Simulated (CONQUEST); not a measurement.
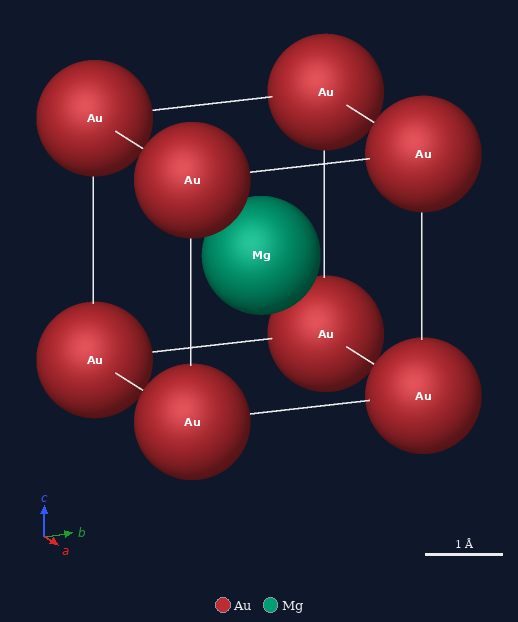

*The structure as given in the input (spheres-only view of the cell of the calculation, seen slightly off an axis).*

Band-structure run of MgAu

System: MgAu (2 atoms in the cell).
Method: Kohn-Sham DFT of a periodic cell, OLYP, PseudoDojo NC PBE, spin-polarised (CONQUEST 1.3).

The structure derives from an entry of the Crystallography Open Database. It belongs to a series of runs on one base structure; here: atoms moved at random by about 0.05 A.

### What the program printed
```
Simulation cell dimensions:     6.1586 a0 x     6.1586 a0 x     6.1586 a0

      Atomic coordinates (a0)
         Atom         X         Y         Z  Species
            1    6.1556    0.0409    6.1234        1
            2    3.1022    3.1682    3.0867        2
    Using
        This calculation includes non-local pseudopotentials,
         with a maximum core radius of      9.03060065

    Job title: MgAu
    Job to be run: static calculation

    Ground state search:
      Support functions represented with PAO basis
      1:1 PAO to SF mapping
      Spin-polarised electrons; population difference free
      Solving for the K matrix using diagonalisation
      Using Fermi-Dirac smearing

    Integration grid size:     32 x   32 x   32

    Integration grid spacing:  0.192 a0 x 0.192 a0 x 0.192 a0

    Number of species:  2
    --------------------------------------------------------
    |   #  mass (au)  Charge (e)  SF Rad (a0)  NSF  Label  |
    --------------------------------------------------------
    |   1    196.970      19.000        7.313   19  Au     |
    |   2     24.310      10.000        9.238    9  Mg     |
    --------------------------------------------------------

    LibXC version:  6. 2. 2
    Using the GGA functional Handy & Cohen OPTX 01
    Using the GGA functional Lee, Yang & Parr

           radial cut-off to be used is taken to be max PAO cut-off radius for this species:    7.115108

           greatest ang. mom. for making density from PAOs:  2

           radial cut-off to be used is taken to be max PAO cut-off radius for this species:    9.030601

           greatest ang. mom. for making density from PAOs:  1
    Minimum blocs/proc is      512. Maximum blocs/proc is      512
    set_atom_dens: In set_atomic_density, electrons (spin=1):      14.750000000000
    set_atom_dens: In set_atomic_density, electrons (spin=2):      14.250000000000
 matrix_size & matrix_size_padH =           28          28

    Screened ion int: energy:    -161.474724239915 Ha

          Harris-Foulkes Energy            :      -208.106550068940749 Ha
          GroundState Energy (E-(1/2)TS)   :      -208.106560461479972 Ha
          Free Energy (E-TS)               :      -208.106570854019225 Ha
          DFT Total Energy                 :      -207.931236230183430 Ha
          Total number of electrons        :        29.000022522448809
          Number of electrons spin up      :        14.499965633274979
          Number of electrons spin down    :        14.500056889173829
          Spin polarisation (NeUP - NeDN)  :        -0.000091255898850
      | Number of electrons (u/d)=        14.499966       14.500057
      |* band energy as 2Tr[K.H] =       -42.824566198013521 Ha
      |  screened ion-ion energy =      -161.474724239915162 Ha
      |  Ha correction           =         1.176359016089669 Ha
      |  XC correction           =        -4.983618647101729 Ha
      | GS Energy as E-(1/2)TS   =      -208.106560461479972 Ha
      | Free Energy as E-TS      =      -208.106570854019225 Ha
      |* Harris-Foulkes energy   =      -208.106550068940749 Ha
      |* DFT total energy        =      -207.931236230183430 Ha
      |  estimated accuracy      =        -0.175313838757319 Ha
    get_E_and_F: Change in energy during last step of electronic optimisation:  0.00000E+00

    BIBLIOGRAPHY: Please consider citing the following references in the conquest.bib file

    CONQUEST:         Bowler2002pt, Miyazaki2004, Nakata2020
    Basis:            Bowler2019
    DM:               Bowler:2006xr
    Pseudopotentials: Hamann2013, Bowler2019
    XC references from LibXC:
      C. Lee, W. Yang, and R. G. Parr.,  Phys. Rev. B 37, 785 (1988)

    Warnings written to file Conquest_warnings; please check
```

### File coords.dat
```
    6.1586174402     0.0000000000     0.0000000000
    0.0000000000     6.1586174402     0.0000000000
    0.0000000000     0.0000000000     6.1586174402
2
  0.9995090000   0.0066420000   0.9942820000 1 T T T
  0.5037090000   0.5144370000   0.5012050000 2 T T T
```

The run was set up as follows.

### Input
```
IO.Title MgAu
IO.Coordinates coords.dat
IO.FractionalAtomicCoords T
IO.Iprint 2
IO.Iprint_init 1
General.NumberOfSpecies 2
General.PseudopotentialType hamann
General.FunctionalType -110131
General.DifferentFunctional T
AtomMove.TypeOfRun static
AtomMove.FullStress T
Grid.GridCutoff 100
DM.SolutionMethod diagon
Diag.MPMesh F
Diag.kT 0.00099223
minE.SCTolerance 1e-6
SC.MaxIters 100
Spin.SpinPolarised T
Spin.FixSpin F
SC.LinearMixingFactor 0.3
SC.MaxPulay 8
minE.SelfConsistent F
General.LoadRho T
Diag.KspaceLines T
Diag.NumKptLines 6
Diag.NumKpts 6
IO.writeDOS T
%block ChemicalSpeciesLabel
1 196.970 Au
2 24.310 Mg
%endblock
%block Au
Atom.SpinNeUp 9.7500
Atom.SpinNeDn 9.2500
%endblock
%block Mg
Atom.SpinNeUp 5.0000
Atom.SpinNeDn 5.0000
%endblock
%block Diag.KpointLines
0.000000 0.000000 0.000000
0.000000 0.500000 0.000000
0.000000 0.500000 0.000000
0.500000 0.500000 0.000000
0.500000 0.500000 0.000000
0.000000 0.000000 0.000000
0.000000 0.000000 0.000000
0.500000 0.500000 0.500000
0.500000 0.500000 0.500000
0.000000 0.500000 0.000000
0.500000 0.500000 0.000000
0.500000 0.500000 0.500000
%endblock
```

Launched with:
```bash
Conquest (self-consistent run, then this one in the same folder)
```

### Summary

```csv
quantity,value
outcome,converged
space group (tolerance 0.01 Å),Cm (8)
electrons treated,29
Fermi energy of the self-consistent step,−4.086 eV
gap on the band path,0.00 eV
net moment of the cell,0.00 μB
hardware,"1 thread of AMD EPYC (Zen 5), 16 GiB of memory available, shared host"
wall time,4.2 s
peak memory,0.31 GiB
```

### Remarks

Further notes kept with the run: read_and_write: Functional in input file differs to pseudopotential but proceeding: -110131 101. Points of doubt noted for this run: potential of other functional. Spin–orbit coupling is left out, which matters for Au.
